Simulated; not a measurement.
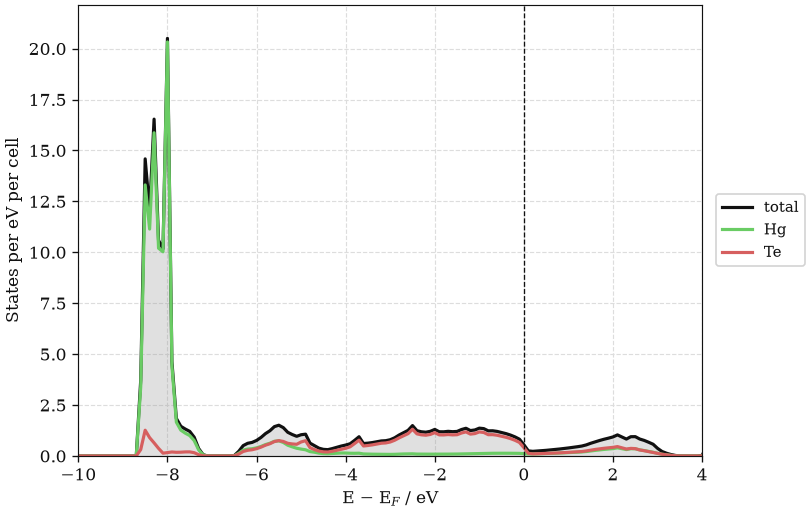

Density of states. Energies are counted from the Fermi level. The partial curves are projected on Löwdin-orthogonalised atomic shells.

System: HgTe, space group Fm-3m, 2 atoms in the cell.

```xyz
2
Lattice="0.0000 3.0198 3.0198 3.0198 0.0000 3.0198 3.0198 3.0198 0.0000" Properties=species:S:1:pos:R:3 pbc="T T T"
Hg    0.0000    0.0000    0.0000
Te    3.0198    3.0198    3.0198
```

Computed with an electronic-structure code: DFT HSE06, scalar-relativistic, plane waves, PAW, no spin polarisation, 8×8×8 k mesh, 420 eV cutoff.

Metal or insulator, and how many states lie at the Fermi level?

Answer. It is a metal. The density of states at the Fermi level isn't well fixed here: it changes fast, and within 0.3 eV it runs from 0.23 to 1 per eV and cell.

Where is the tallest peak in the window, and which states make it?

Answer. The tallest peak in the window is at −8.0 eV; by projected weight it is Hg almost alone.

Spin-orbit coupling is left out, which matters for Hg.

Timing: the HSE06 single point behind this (2 atoms in its input) needed 8.2 min of wall time on 2 threads of Arm Neoverse V1, with a peak memory of 3.5 GiB. The host was shared with other jobs. The program was a development build.
